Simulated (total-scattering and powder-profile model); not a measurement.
# A simulated diffractometer scan of In₃Ru

In₃Ru in the tetragonal space group P4₂/mnm, a = 7.029 Å and c = 7.314 Å (computed by DFT). The scan is simulated, not measured: kinematic lines for Cu Kα₁ radiation, an instrument's peak width, crystallites of 200 nm and a microstrain of 0.05 %, a background and counting noise; each point is the mean of seven steps.

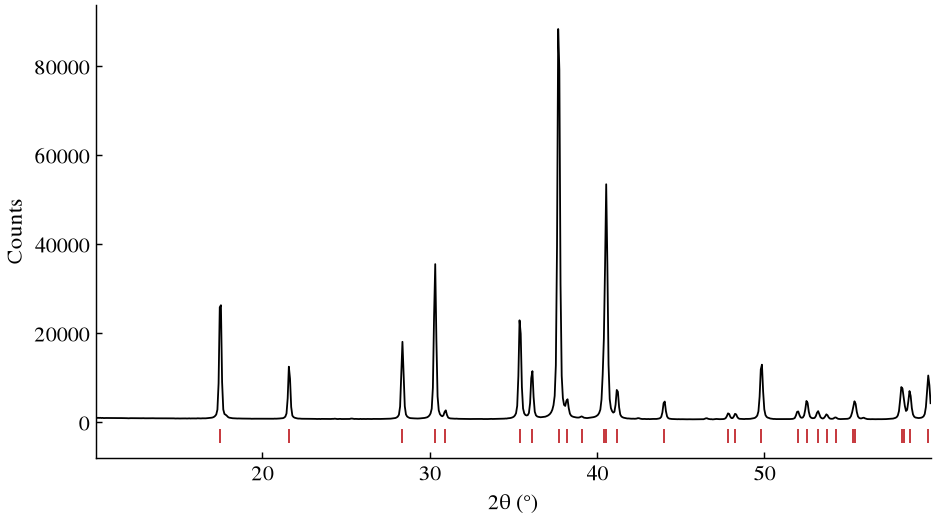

The ticks mark the lines that reach 0.4 % of the strongest. Of the 19 that reach 3 % of the strongest, 17 form maxima of their own and two merge with neighbours. The highest peak, at 37.71°, is (212) with d = 2.384 Å.
